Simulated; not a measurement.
# WSe2: H on a Se site, part 3 of 3

What does H on a Se site do to the electrons of WSe2? The defect is relaxed in a supercell and its densities are compared with the perfect crystal's.

DFT PBE, scalar-relativistic, plane waves, PAW. Earlier steps stand in the parts before.

## (5) Energy-resolved densities of the defect cell

Input file input.yaml:

```yaml
crystal:
  lattice:
    - [9.87, 0.0, 0.0]
    - [-4.935, 8.547671, 0.0]
    - [0.0, 0.0, 12.97]
  atoms:
    - { symbol: W, position: [0.1109339562, 0.2220070413, 0.249198126] }
    - { symbol: W, position: [0.1108735027, 0.5551723766, 0.2498340685] }
    - { symbol: W, position: [0.11078119, 0.8887172909, 0.2497568462] }
    - { symbol: W, position: [0.4441887003, 0.2220552097, 0.2498567056] }
    - { symbol: W, position: [0.4441547695, 0.5551790237, 0.2498597786] }
    - { symbol: W, position: [0.4444064397, 0.8889027617, 0.2500147916] }
    - { symbol: W, position: [0.7777353227, 0.2220793573, 0.2498355865] }
    - { symbol: W, position: [0.7775953356, 0.5553166316, 0.249787456] }
    - { symbol: W, position: [0.7777985583, 0.8887064988, 0.2497606406] }
    - { symbol: W, position: [0.2103919305, 0.1099029405, 0.7498974164], spin: 0.07 }
    - { symbol: W, position: [0.2206192001, 0.4424101058, 0.7530406581], spin: 0.22 }
    - { symbol: W, position: [0.2217002069, 0.7783500538, 0.7459671815] }
    - { symbol: W, position: [0.5557982307, 0.1115689945, 0.7456637051], spin: 0.01 }
    - { symbol: W, position: [0.5516865669, 0.4436551073, 0.747709442] }
    - { symbol: W, position: [0.55665508, 0.7784424234, 0.7458684351] }
    - { symbol: W, position: [0.9005583092, 0.1109370532, 0.7494485782], spin: 0.06 }
    - { symbol: W, position: [0.8919967167, 0.4439259054, 0.7478039037] }
    - { symbol: W, position: [0.8900156972, 0.7797813869, 0.7482459849], spin: 0.02 }
    - { symbol: H, position: [0.1134203506, 0.226538355, 0.680020555], spin: 0.02 }
    - { symbol: Se, position: [0.1125335562, 0.5505038083, 0.6185320791] }
    - { symbol: Se, position: [0.1086899283, 0.892602303, 0.6173270868] }
    - { symbol: Se, position: [0.4348208056, 0.2205975822, 0.6194692019], spin: 0.01 }
    - { symbol: Se, position: [0.4373533478, 0.5502912863, 0.6186787692] }
    - { symbol: Se, position: [0.4447940814, 0.8895891264, 0.6164828512] }
    - { symbol: Se, position: [0.7858518715, 0.221014169, 0.619426347], spin: 0.01 }
    - { symbol: Se, position: [0.7770704601, 0.5543331085, 0.6196299137] }
    - { symbol: Se, position: [0.7841765269, 0.8928136641, 0.6173862565] }
    - { symbol: Se, position: [0.2222316027, 0.1107464031, 0.1200446406] }
    - { symbol: Se, position: [0.2222325644, 0.4445883704, 0.120066831] }
    - { symbol: Se, position: [0.2222315708, 0.777668294, 0.1203315422] }
    - { symbol: Se, position: [0.5554230129, 0.1109852939, 0.1202374603] }
    - { symbol: Se, position: [0.5553490795, 0.4441586888, 0.1201440685] }
    - { symbol: Se, position: [0.5553210466, 0.7776426982, 0.1203290887] }
    - { symbol: Se, position: [0.8883795575, 0.110740774, 0.1200416842] }
    - { symbol: Se, position: [0.8886437552, 0.4441625566, 0.1201163665] }
    - { symbol: Se, position: [0.8886018062, 0.7773619096, 0.1200310526] }
    - { symbol: Se, position: [0.1123898856, 0.2244657117, 0.8853926285], spin: -0.01 }
    - { symbol: Se, position: [0.1125240223, 0.558707561, 0.8785834947] }
    - { symbol: Se, position: [0.1130800899, 0.8904200285, 0.8777658039] }
    - { symbol: Se, position: [0.4409586275, 0.2194929624, 0.8757027529], spin: 0.02 }
    - { symbol: Se, position: [0.4459682555, 0.5586349492, 0.8783136027] }
    - { symbol: Se, position: [0.4452914917, 0.890332813, 0.8746790615] }
    - { symbol: Se, position: [0.7787993633, 0.2193866176, 0.875545532], spin: 0.02 }
    - { symbol: Se, position: [0.7767289734, 0.5537884741, 0.8761583716] }
    - { symbol: Se, position: [0.7776824059, 0.8910057641, 0.8773751773] }
    - { symbol: Se, position: [0.2215656622, 0.1112567093, 0.3793113008] }
    - { symbol: Se, position: [0.2216185647, 0.4434100736, 0.3793751675] }
    - { symbol: Se, position: [0.2218594972, 0.7775418682, 0.3793884214] }
    - { symbol: Se, position: [0.5555835977, 0.1112646962, 0.3795341709] }
    - { symbol: Se, position: [0.5552909939, 0.4441846728, 0.3794420371] }
    - { symbol: Se, position: [0.5555766602, 0.7775495354, 0.3794131582] }
    - { symbol: Se, position: [0.8895504253, 0.111271834, 0.3792967796] }
    - { symbol: Se, position: [0.8887616671, 0.444189243, 0.3794219351] }
    - { symbol: Se, position: [0.8887077737, 0.7775404284, 0.3792730451] }
magnetization:
  spin_polarized: true
basis:
  ecutwfc: 420
  fft_grid_basis: typed
kpoints:
  mp_grid: { grid: [3, 3, 1] }
hamiltonian:
  xc: pbe
  pseudopotentials: { kind: paw }
scf:
  occupations: { method: gaussian, width: 0.05 }
  n_extra_bands: 20
output:
  forces: true
  stress: false
  eigenvalues: true
  bader: false
  write_density: false
  volumetric_format: npy
  populations: true
  band_densities:
    - { e_range: [-0.72, -0.11] }
    - { e_range: [0.11, 0.72] }
    - { e_range: [-0.2, -0.09] }
  dos:
    e_range: [-30, 8]
    de: 0.02
    method: { smearing: { sigma: 0.03, scheme: gaussian } }
    projected: { site_lists: { H: [H], Se: [Se], W: [W] } }
checkpoint:
  read: start.run
  write: ck
  compress: false
  write_wavefunctions: false
  write_every: 100000
```

Started as:

```
$ dft run input.yaml --threads 8 --pin off --max-ram 16384MiB --backend cpu --events-out ev --progress --plain --runs-dir out
```

Standard output, shortened:

```text
Warning: the band count 427 (scf.n_extra_bands) hosts the net moment |M| = 0.4500 μB (N_el = 813) but caps the reachable moment at 2·n_bands − N_el = 41.0000 μB, below the 489 bands that the automatic rule leaves for it — a moment growing past the seed, or the majority channel's smearing [...]
Warning: checkpoint.read: spin seed differs: saved e649cbc6d856…, current 54312fd73cbc…; the loaded state replaces the seed-built initial guess (but the starting_ns of a DFT+U solve that opens without the state's occupation matrices), so the run may converge into the producing seed's [...]
Warning: RAYON_NUM_THREADS=8 ignored (pool sized by the plan → 8); use --threads N
[...]
    42     Se     16.0922     0.0361
    43     Se     16.1072    -0.0014
    44     Se     16.0581     0.0016
    45     Se     16.0916     0.0009
    46     Se     16.0907     0.0003
    47     Se     16.0914     0.0005
    48     Se     16.0908     0.0003
    49     Se     16.0885     0.0007
    50     Se     16.0914     0.0005
    51     Se     16.0917     0.0009
    52     Se     16.0883     0.0007
    53     Se     16.0869     0.0006
  spilling = 0.004480 (of n_electrons = 813.000000)
--- Band densities, each state counted as filled ---
  window                                       electrons  max residual (eV)  cut levels
  e_range: [-0.72, -0.11]            1.111111 + 0.111111             2.1e-6           0
  e_range: [0.11, 0.72]              3.111111 + 4.000000             2.1e-6           0
  e_range: [-0.2, -0.09]             1.000000 + 0.000000             1.9e-6           0
```

It took 14 min on 8 threads of Arm Neoverse N1, shared host; peak memory 12 GiB.

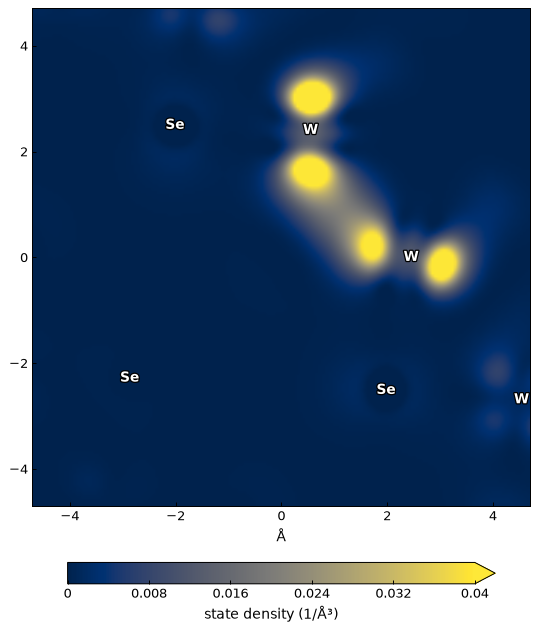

Density of the Kohn–Sham states between −0.20 and −0.09 eV from the Fermi level, scaled to one electron: a map on a plane through the defect site (centre) and two of its neighbours.

**Describe this state.**

- The state is partly localised: about 50 % lies on the atoms within 3.2 Å of the site, which are under 10 % of all atoms; the largest shares are on one W atom 2.5 Å from the site (25 %), two W atoms 2.5 Å from the site (20 % together) and the H atom at the site (under 10 %).
- Its character is W 5d (70 %) and Se 4p (30 %).
- The window holds 1 spin-orbital, filled, all of one spin.
- The perfect supercell's gap is 1.1 eV at this level.

## (6) Outcome

What follows sums up all 3 parts.

| quantity | value |
| --- | --- |
| gap of the perfect supercell on its mesh | 1.07 eV |
| neutral defect | moment 1.00 μB, largest force 0.04 eV/Å |

The supercell carries 1.0 μB. The unpaired spin is localised: about 65 % lies on the atoms within 3.2 Å of the site, which are under 10 % of all atoms; mostly on one W atom 2.5 Å from the site (35 %), two W atoms 2.5 Å from the site (25 % together) and the H atom at the site (under 10 %). The state is partly localised: about 50 % lies on the atoms within 3.2 Å of the site, which are under 10 % of all atoms; the largest shares are on one W atom 2.5 Å from the site (25 %), two W atoms 2.5 Å from the site (20 % together) and the H atom at the site (under 10 %). Its character is W 5d (70 %) and Se 4p (30 %). The supercell is small: defect states overlap with their copies. A semilocal functional narrows the host's gap and tends to spread defect states. These runs have no spin-orbit coupling; with W it would split and shift bands.
